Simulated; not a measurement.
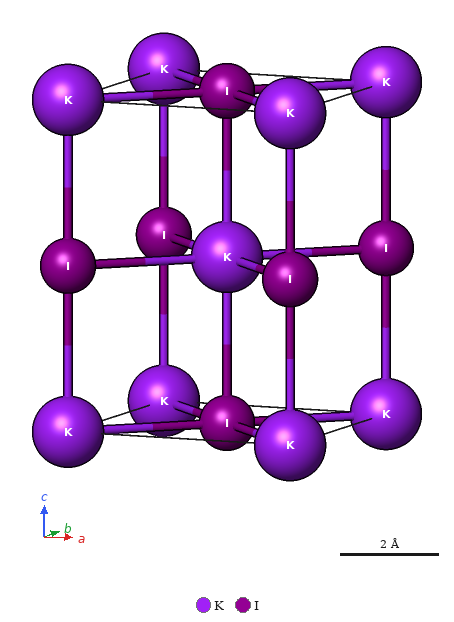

Fig. 1: The input geometry (ball-and-stick view of the cell 2 times as large as that of the calculation, set on its symmetry axes, seen slightly off an axis). Near neighbours in the crystal (not all of them lie inside the picture): K has 6 I at 3.45 to 3.52 Å; I has 6 K at 3.45 to 3.52 Å.

## Run report: KI, field-gradient calculation

System: KI (2 atoms in the cell).
Method: DFT, PBEsol, PAW with the program's default frozen-core files, scalar-relativistic, no spin polarisation.

The structure derives from an entry of the Crystallography Open Database. It belongs to a series of runs on one base structure; here: zz strain of -2 %, PAW files.

What the program printed
```
I: output.efg is read without spin–orbit coupling, which moves field gradients at and beside such atoms by some per cent and up to a factor of two; PAW files take it under magnetization.noncollinear and magnetization.spin_orbit
Engine: dft, x86_64-unknown-linux-gnu
Pseudopotentials: kind: paw
Pseudopotential: K, paw, valence charge 9, recommended cutoff 420 eV (normal), K.paw
Pseudopotential: I, paw, valence charge 17, recommended cutoff 420 eV (normal), I.paw
Functional definition: PBEsol
  exchange = pbesol_x
  correlation = pbesol_c
Crystal: 2 atoms, lattice volume = 85.816 Å³
Basis set: ecut = 420 eV, 1679 PW (Γ), exchange–correlation on 72×72×72 points (8 copies of the dense FFT grid, shifted against one another)
Bands: 17, of which v1, the nominal top of the filled ones, is band 13 counted from 1 (12 counted from 0)
Symmetry: 16 space group operations
Space group: I4/mmm (ITA 139), of the structure as read, at distance tolerance 4.4e-5 Å
k-points: 59 of 512
Non-local potential: K, projectors of the file, l = 0: 3, l = 1: 2, l = 2: 2
Non-local potential: I, projectors of the file, l = 0: 2, l = 1: 2, l = 2: 2, l = 3: 2
PAW form: soft (Blöchl's): semilocal exchange-correlation on the pseudo side does not see the compensation charge
PAW frozen core: K, regenerated for the run's functional, and the local potential with it (the file was generated under x = pbe(κ = 0.804, μ = 0.2195149727645171), c = pbe(β = 0.06672455060314922))
PAW frozen core: I, regenerated for the run's functional, and the local potential with it (the file was generated under x = pbe(κ = 0.804, μ = 0.2195149727645171), c = pbe(β = 0.06672455060314922))
PAW one-centre angular grid: K, 110 points (default); XC on 64 Gauss nodes
PAW one-centre angular grid: I, 590 points (default); XC on 64 Gauss nodes
Initial density: superposition of atomic densities (neutral atoms: chi_scale 0, normalization atom), corrected by the library's trained network
Initial wavefunctions: pseudopotential atomic-orbital guess
Functional: x = pbesol(κ = 0.804, μ = 0.12345679012345678), c = pbesol(β = 0.046)
SCF iter   1: F=—  HF=-8951.254742 eV  |F-HF|=—  |Δ(HF+E_count)|=         —  Δρ=1.87e-3  dr2=2.20e-3  ethr=1.77e-3  ⟨swp⟩=7.9  Hψ=6137  notcnv=0
preconditioner: auto → none  [insulator: Δε(μ)=3.870 eV  Ē_g=13.653 eV  σ=0.010 eV  W_gap=1.00  n_scr=14 (ndim 8)  ℏωp=15.0 eV  f_vac=0.125  D(μ)=0.00/eV (n_scr^D=0)  ε∞_Penn≈2.2]
SCF iter   2: F=—  HF=-8951.253180 eV  |F-HF|=—  |Δ(HF+E_count)|=   1.56e-3  Δρ=8.34e-4  dr2=3.24e-4  ethr=8.47e-6  ⟨swp⟩=3.1  Hψ=2588  notcnv=0
SCF iter   3: F=—  HF=-8951.253228 eV  |F-HF|=—  |Δ(HF+E_count)|=   4.79e-5  Δρ=2.46e-4  dr2=6.34e-5  ethr=1.25e-6  ⟨swp⟩=2.0  Hψ=2008  notcnv=0
SCF iter   4: F=—  HF=-8951.253202 eV  |F-HF|=—  |Δ(HF+E_count)|=   2.55e-5  Δρ=9.54e-5  dr2=3.90e-6  ethr=2.44e-7  ⟨swp⟩=2.0  Hψ=1776  notcnv=0
SCF iter   5: F=—  HF=-8951.253205 eV  |F-HF|=—  |Δ(HF+E_count)|=   2.73e-6  Δρ=1.23e-5  dr2=1.38e-7  ethr=1.50e-8  ⟨swp⟩=3.0  Hψ=1779  notcnv=0
SCF iter   6: F=-8951.253205 eV  HF=-8951.253205 eV  |F-HF|=2.68e-9  |Δ(HF+E_count)|=   4.58e-8  Δρ=1.77e-6  dr2=1.17e-9  ethr=3.85e-10  ⟨swp⟩=10.7  Hψ=7502  notcnv=0
SCF 1 converged in 6 iterations: F = -8951.253205 eV  dr2 = 1.17e-9
  greatest PAW one-centre occupation: 0.999 electrons in one spin orbital (limit 2), on the I atom at site 1 (counted from 0), in its partial waves of l = 2
```

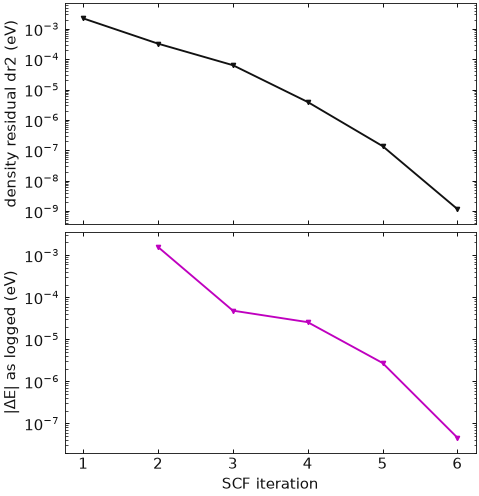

Fig. 2: Convergence of the self-consistent field: density residual dr2 and size of the energy change against the SCF iteration. The residual falls at every step.

```
SCF converged after 6 iterations
Free energy (F): -8951.253205 eV
Harris-Foulkes:  -8951.253205 eV  (|F-HF|=2.68e-9)
Internal energy: -8951.253205 eV  (E = F + TS)
E sigma→0 (E₀):  -8951.253205 eV
Fermi energy:    4.330752 eV
--- Per-component energies (eV) ---
  E_band       = -517.431574
  E_kinetic    = 443.185444
  E_local      = -2800.982101  (includes V_loc(G=0)·N_el)
  E_nonlocal   = -74.571881
  E_hartree    = 1327.518829
  E_xc         = -260.635049
  E_vxc        = -292.095729  (∫ρ·V_xc dr)
  E_paw        = -5499.268234  (= ΣΔE_a)
  E_vpaw       = -448.004778  (= ΣTr[D̂ρ^β])
  E_aug_tail   = 0.000008  (compensation charges beyond the density's cutoff)
  E_ewald      = -2087.020247
  E_core_change = 0.520027  (= ΣΔE_core)
  E_smearing   = -0.000000  (= −TS)
  E_closure    = -0.000000  (closes the sum)
  Σ components = -8951.253205   (vs F -8951.253205, Δ=0.00e0)
--- Forces (eV/Å), atoms counted from 1 ---
  atom   1  K     -0.00000000     0.00000000     0.00000000
  atom   2  I      0.00000000     0.00000000     0.00000000
  max |Σ_I F_I| component: 4.89e-29 eV/Å
--- Stress (GPa, compression-positive) ---
       -0.142168       0.000000       0.000000
        0.000000      -0.142168       0.000000
        0.000000       0.000000       0.416007
  P = ⅓ Tr σ = 0.0439 GPa (0.439 kbar)
--- PAW observables at the nuclei: V_zz in 10²¹ V/m², potentials from the cell's mean, atoms counted from 1 ---
  atom   1  K  V_zz =    -0.284442   η = 0.0000   by run symmetry: allowed
            electrostatic potential = -2063.176605 V   contact ρ = 34665.673815 e/Å³
  atom   2  I  V_zz =    -0.537145   η = 0.0000   by run symmetry: allowed
            electrostatic potential = -8884.678555 V   contact ρ = 1601665.238518 e/Å³
--- Band table (eV; the first three rows and the last of 59) ---
  k-point 0: bands = ["-40.3421", "-40.3421", "-40.3392", "-40.3389", "-40.3389", "-25.8871", "-9.4484", "-9.4453", "-9.4453", "-8.1985", "2.3847", "2.3847", "2.3912", "6.2630", "8.7724", "8.7724", "8.8996"]
  k-point 1: bands = ["-40.3421", "-40.3421", "-40.3392", "-40.3389", "-40.3389", "-25.8867", "-9.4798", "-9.4473", "-9.4458", "-8.1449", "2.1079", "2.3254", "2.3305", "6.6620", "8.7257", "8.9487", "9.0350"]
  k-point 2: bands = ["-40.3421", "-40.3421", "-40.3392", "-40.3389", "-40.3389", "-25.8858", "-9.5512", "-9.4477", "-9.4472", "-8.0233", "1.5692", "2.1905", "2.1971", "7.3765", "8.8957", "9.4055", "9.4821"]
  k-point 58: bands = ["-40.3421", "-40.3421", "-40.3392", "-40.3388", "-40.3388", "-25.8835", "-9.5032", "-9.4683", "-9.4683", "-8.0379", "1.3439", "1.9757", "1.9757", "7.1636", "8.1369", "10.5325", "11.1468"]
```

File rho_z.tsv
```
# z_ang	rho[e/angstrom^3]
# format = dft-planar-average/11
# lattice	0.000000000	3.524550000	3.454059000
# lattice	3.524550000	0.000000000	3.454059000
# lattice	3.524550000	3.524550000	0.000000000
# sites	2
# site	19	0.000000000	0.000000000	0.000000000
# site	53	3.524550000	3.524550000	3.454059000
0.000000	3.425122e-1
0.138457	3.354104e-1
0.276915	3.139467e-1
0.415372	2.788404e-1
0.553830	2.345608e-1
0.692287	1.893188e-1
0.830744	1.514435e-1
0.969202	1.266134e-1
1.107659	1.163799e-1
1.246117	1.194913e-1
1.384574	1.335887e-1
1.523031	1.559429e-1
1.661489	1.922839e-1
1.799946	2.609558e-1
1.938404	3.731435e-1
2.076861	5.139137e-1
2.215318	6.496294e-1
2.353776	7.462848e-1
2.492233	7.810782e-1
2.630691	7.462848e-1
2.769148	6.496294e-1
2.907605	5.139137e-1
3.046063	3.731435e-1
3.184520	2.609558e-1
3.322978	1.922839e-1
3.461435	1.559429e-1
3.599892	1.335887e-1
3.738350	1.194913e-1
3.876807	1.163799e-1
4.015265	1.266134e-1
4.153722	1.514435e-1
4.292179	1.893188e-1
4.430637	2.345608e-1
4.569094	2.788404e-1
4.707552	3.139467e-1
4.846009	3.354104e-1
```

File v_z.tsv
```
# z_ang	v_es[eV]	v_tot[eV]
# format = dft-planar-average/11
# xc	pbesol
# density_cutoff_ev	1680
# datasets	K=:simpson_from_first_knot:soft:shift=-322793	I=:simpson_from_first_knot:soft:shift=-1262790
# lattice	0.000000000	3.524550000	3.454059000
# lattice	3.524550000	0.000000000	3.454059000
# lattice	3.524550000	3.524550000	0.000000000
# sites	2
# site	19	0.000000000	0.000000000	0.000000000
# site	53	3.524550000	3.524550000	3.454059000
0.000000	1.815701e0	-5.663846e0
0.138457	1.916376e0	-5.541189e0
0.276915	2.212984e0	-5.183611e0
0.415372	2.687171e0	-4.621062e0
0.553830	3.300122e0	-3.909265e0
0.692287	3.983493e0	-3.132598e0
0.830744	4.635969e0	-2.398457e0
0.969202	5.139053e0	-1.835058e0
1.107659	5.374934e0	-1.584551e0
1.246117	5.279646e0	-1.732166e0
1.384574	4.929588e0	-2.204212e0
1.523031	4.494129e0	-2.820976e0
1.661489	4.127496e0	-3.413909e0
1.799946	3.921820e0	-3.868196e0
1.938404	3.898835e0	-4.130577e0
2.076861	4.023318e0	-4.213283e0
2.215318	4.218964e0	-4.178616e0
2.353776	4.390998e0	-4.105923e0
2.492233	4.458893e0	-4.070292e0
2.630691	4.390998e0	-4.105923e0
2.769148	4.218964e0	-4.178616e0
2.907605	4.023318e0	-4.213283e0
3.046063	3.898835e0	-4.130577e0
3.184520	3.921820e0	-3.868196e0
3.322978	4.127496e0	-3.413909e0
3.461435	4.494129e0	-2.820976e0
3.599892	4.929588e0	-2.204212e0
3.738350	5.279646e0	-1.732166e0
3.876807	5.374934e0	-1.584551e0
4.015265	5.139053e0	-1.835058e0
4.153722	4.635969e0	-2.398457e0
4.292179	3.983493e0	-3.132598e0
4.430637	3.300122e0	-3.909265e0
4.569094	2.687171e0	-4.621062e0
4.707552	2.212984e0	-5.183611e0
4.846009	1.916376e0	-5.541189e0
```

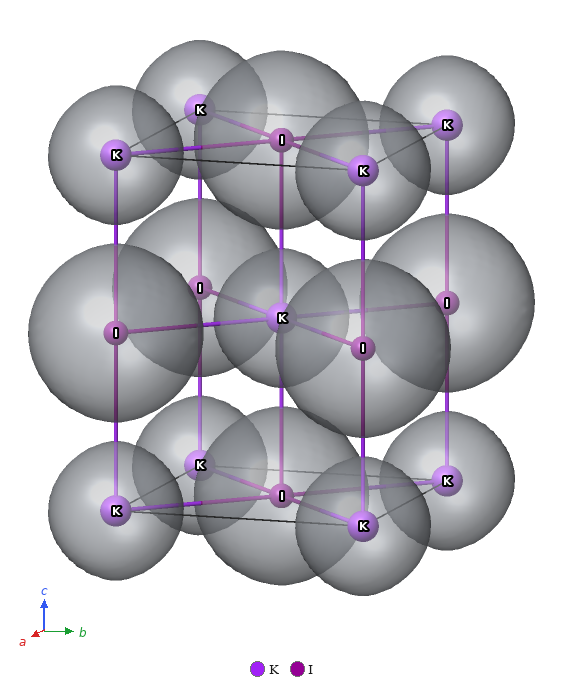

Fig. 3: Isosurface of the valence pseudo-density at 0.1 e/Å³ (grey), seen slightly off an axis. Sticks mark near contacts. The outline is the cell set on symmetry axes. At this value the density breaks into separate islands; it holds about 90 % of the electrons treated as valence (semicore included). It is pinched off along the K–I (3.45 Å) and K–I (3.52 Å) contacts. On the grid the lowest density along these lines, outside the cores, is 0.07 e/Å³ (K–I, 3.45 Å) and 0.07 e/Å³ (K–I, 3.52 Å). Core electrons are frozen (PAW), so the fields are smoothed inside the atomic spheres.

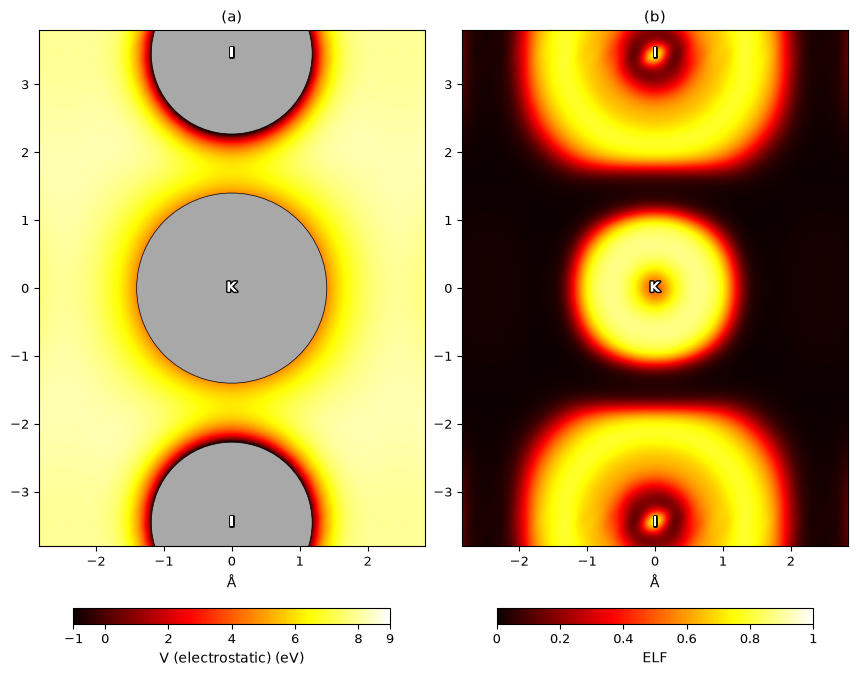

Fig. 4: (a) electrostatic potential (local pseudopotential plus Hartree) felt by an electron; (b) electron localisation function on the (100) plane of the conventional cell. Grey discs, where drawn, cover atomic cores. Atoms in the plane: K and I. K–I (3.45 Å): the ELF peaks at about 0.80 in the valence shell of I, 1.3 Å from its nucleus, and drops to about 0.05 between the two atoms (ionic bonding with no shared pair). The strong features right at K lie inside the PAW spheres (semicore, d or f shells) and say nothing about bonding. Outside the cores the potential energy rises away from the atoms and is highest about 3.0 Å from the nearest atoms; outside the discs it spans about 9 eV, and its zero is arbitrary.

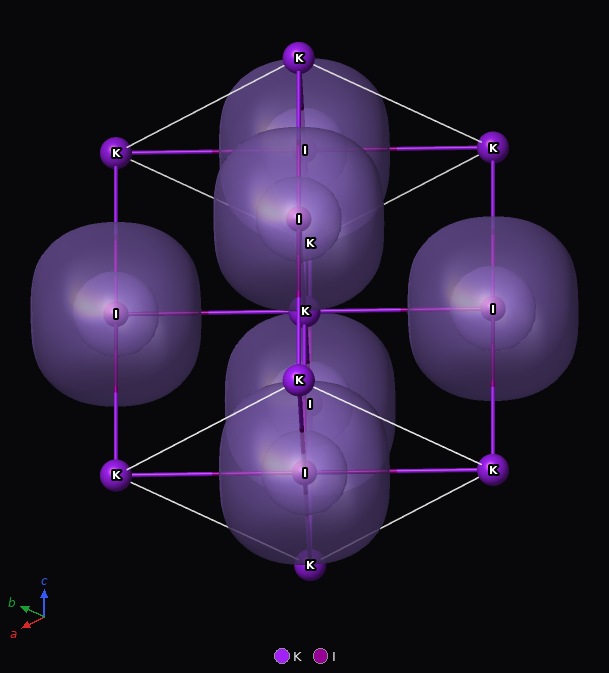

Fig. 5: Isosurface of the electron localisation function at 0.6 (purple), seen at an oblique angle. Only the valence region is drawn (cores and ρ < 0.01 e/Å³ removed). Sticks mark near contacts. The outline is the cell set on symmetry axes. K–I (3.52 Å): the ELF peaks at about 0.80 in the valence shell of I, 1.3 Å from its nucleus, and drops to about 0.05 between the two atoms, as expected for ionic bonding with no shared pair.

This output came from the following input.

Input
```yaml
crystal:
  lattice:
    - [0.0, 3.52455, 3.454059]
    - [3.52455, 0.0, 3.454059]
    - [3.52455, 3.52455, 0.0]
  atoms:
    - { symbol: K, position: [0.0, 0.0, 0.0] }
    - { symbol: I, position: [0.5, 0.5, 0.5] }
kpoints:
  mp_grid: { grid: [8, 8, 8] }
scf:
  occupations: { method: fermi_dirac, width: 0.01 }
hamiltonian:
  xc: pbesol
  pseudopotentials: { kind: paw }
output:
  forces: true
  stress: true
  eigenvalues: true
  efg: { contact_densities: true }
  write_density: true
  write_potential: true
  elf: true
  volumetric_format: npy
```

Run as:
```bash
dft run input.yaml --threads 1 --pin off --max-ram 3072MiB --backend cpu --events-out ev --progress --plain --runs-dir out
```

Results in brief

```json
{"quantity": "outcome", "value": "converged"}
{"quantity": "space group (tolerance 0.01 Å)", "value": "I4/mmm (139)"}
{"quantity": "electrons treated", "value": "26"}
{"quantity": "free energy", "value": "−8951.2532 eV"}
{"quantity": "Fermi energy", "value": "4.331 eV"}
{"quantity": "gap on the k-point mesh", "value": "3.87 eV"}
{"quantity": "pressure", "value": "0.04 GPa"}
{"quantity": "field gradient V_zz (10²¹ V/m²)", "value": "K −0.28, I −0.54"}
{"quantity": "largest force (length of the vector)", "value": "under 0.001 eV/Å"}
{"quantity": "hardware", "value": "1 thread of Intel Xeon @ 2.90GHz (Ice Lake), 64 GiB of memory available, shared host"}
{"quantity": "wall time", "value": "6 s"}
{"quantity": "peak memory", "value": "0.49 GiB"}
```

The program warns: the field gradients leave out spin–orbit coupling.
